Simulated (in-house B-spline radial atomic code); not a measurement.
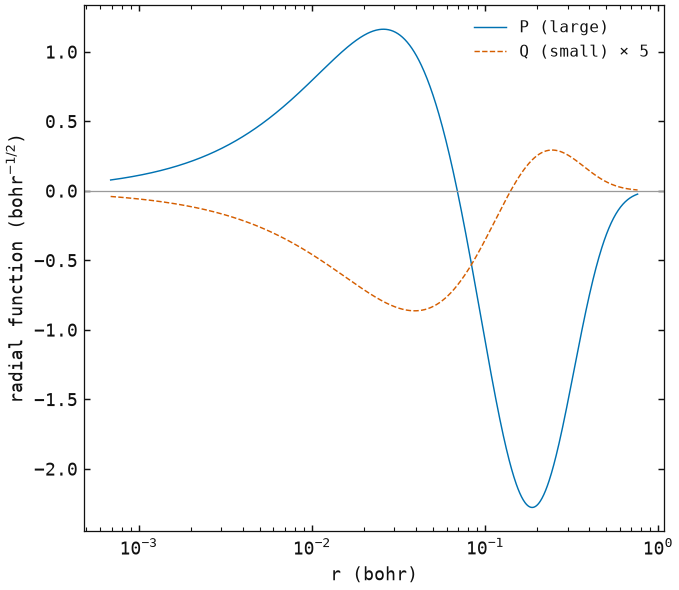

System: the copper ion Cu²⁴⁺, configuration [He] 2s2 2p1 (open shells shared over both j by 2j + 1). Computed with an in-house B-spline radial code: Dirac-Coulomb BP86, spherical fractional occupations, Fermi nucleus, basis-set limit.

The plot shows the large and small radial components of one occupied spinor.

Question: Which spinor (n, l, j) is it?

Answer: It is 2s1/2. The spinor has κ = −1: the large component has l = 0 and 1 radial node (r = 0.0692 bohr), the small one has l = 1. The small component carries 0.25 % of the norm; ⟨r⟩ = 0.217 bohr and the eigenvalue is −2322 eV. The nodes of P give n − l − 1 and its extent picks the shell; Q has as many nodes as P for κ < 0 and one more for κ > 0.

The calculation behind this needed 0.46 s (wall time) on one thread (processor not recorded).
